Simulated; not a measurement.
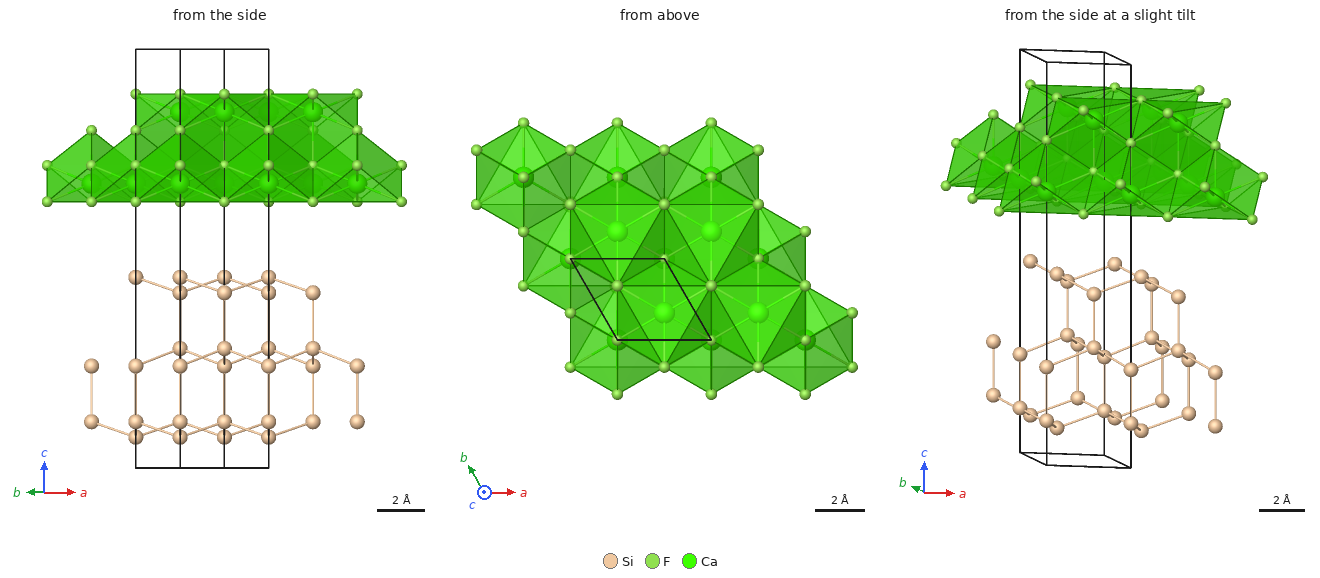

A polyhedral picture of a periodic stack of two materials, seen from the side, from above and from the side at a slight tilt; the box is the simulation cell in a reduced setting, and 2×2 cells are drawn in the plane (a layer on the cell's face shows at both ends).

**Which materials form the stack, and in what orientation?**

Si (1 1 1) (Fd-3m, 6 atoms) and CaF2 (1 1 1) (Fm-3m, 6 atoms).

**Give the in-plane cell and the period of the stack.**

The in-plane vectors are 3.85 and 3.85 Å long, those of Si, to which CaF2 is strained; the stack repeats after 18.2 Å.

The atoms and the stacking vector were relaxed with DFT r2SCAN, scalar-relativistic, plane waves, PAW, the in-plane cell held. The two parents, named as they started, are listed structures, not always the stable forms, and thin layers can change their stacking on relaxation.

Cost: the r2SCAN cell relaxation behind this (12 atoms in its input) took 2.1 min of wall time on 8 threads of Intel Xeon at 2.7 GHz, with a peak memory of 1.6 GiB. The host was shared, so the time is rough. The program was a development build.
